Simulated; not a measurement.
# Structure of NbTe₄

NbTe₄ in the tetragonal space group P4/mcc; a = 6.494 Å and c = 6.778 Å. The picture shows the structure after relaxing cell and atoms with PBEsol.

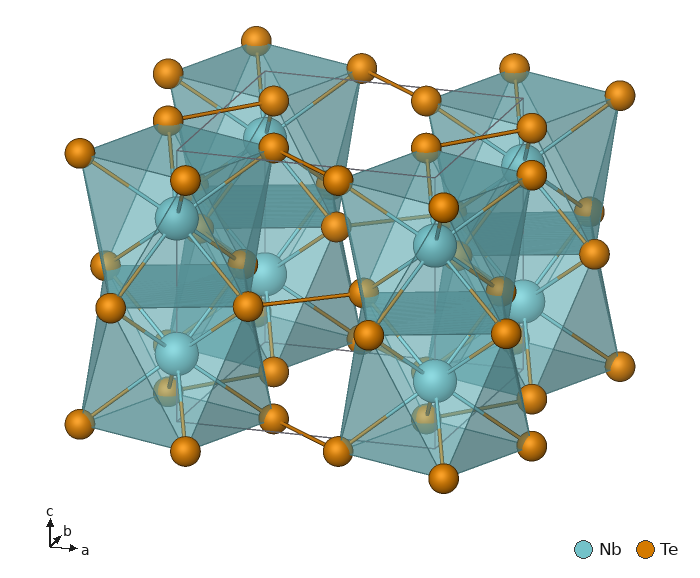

The Nb atoms sit inside the shaded polyhedra. The frame is the conventional cell. Atoms beyond the cell are drawn where they complete the neighbours of those inside.

Around each Nb lie eight Te, at the corners of a square antiprism, 2.87 Å away. The NbTe₈ square antiprisms share faces with one another. Each Te is bound to two Nb and one Te. Taken together, the bonds run through the whole crystal in three dimensions.

With 2 formula units in a cell of 285.8 Å³ the density is 7.01 g/cm³.

Run time: 51 s on 4 threads of Intel Xeon Platinum 8488C (Sapphire Rapids), shared host (cell relaxation, PBEsol, NbTe4, 10 atoms, k-mesh 6×6×6, cutoff 420 eV).
